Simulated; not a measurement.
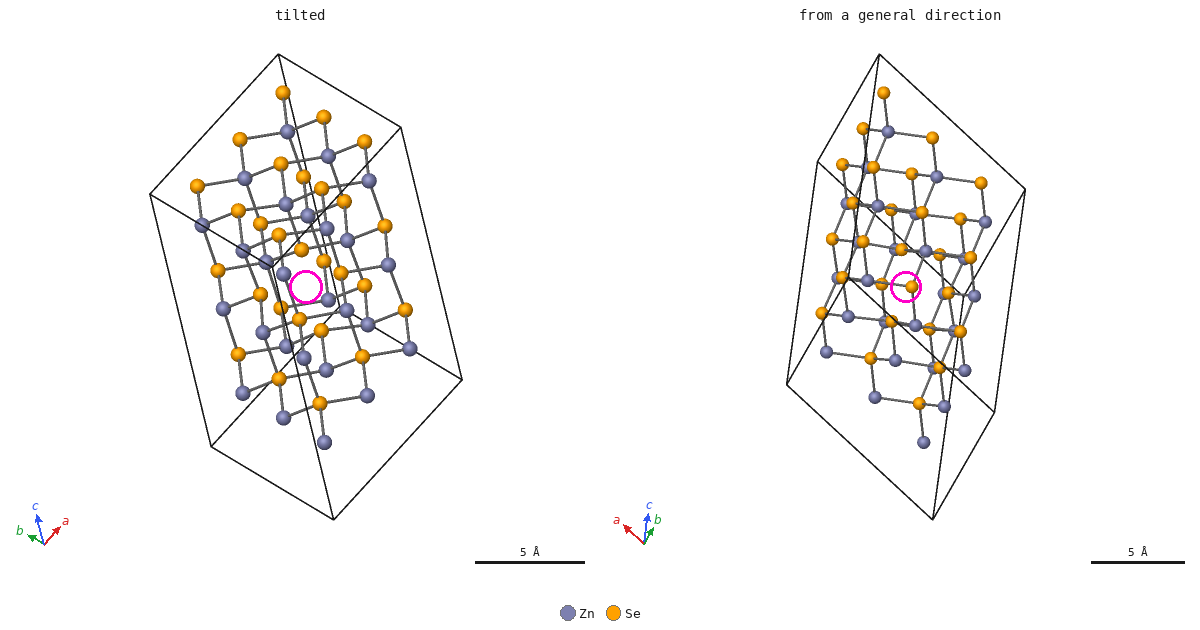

An orthographic ball-and-stick view of the structure, slightly off an axis and from a general direction. The supercell is drawn as a box. The host is ZnSe, in a cell of 54 sites, and the cell is neutral. A ring marks the defect's site.

### Which defect is modelled here, and what are its neighbours?

A zinc vacancy. Around the empty site lie four Se at about 2.4 Å.

Method used: DFT PBE, scalar-relativistic, plane waves, PAW. It ran with a 420 eV plane-wave basis, k-point mesh 2×2×2, Gaussian smearing of 0.01 eV, collinear spins.

### Is the defect spin-polarised?

Yes, a net moment of 1.2 μB per cell in this solution, though bands are partly filled on the k-mesh, so it needn't be a moment of the defect.

The atoms were relaxed in the host's cell with DFT PBE, scalar-relativistic, plane waves, PAW.

Timing: the PBE relaxation behind this (53 atoms in its input) needed 11 min of wall time on 8 threads of Intel Xeon Platinum 8259CL (Skylake/Cascade Lake), with a peak memory of 16 GiB. The machine was shared, so the time is rough. The program was a development build.
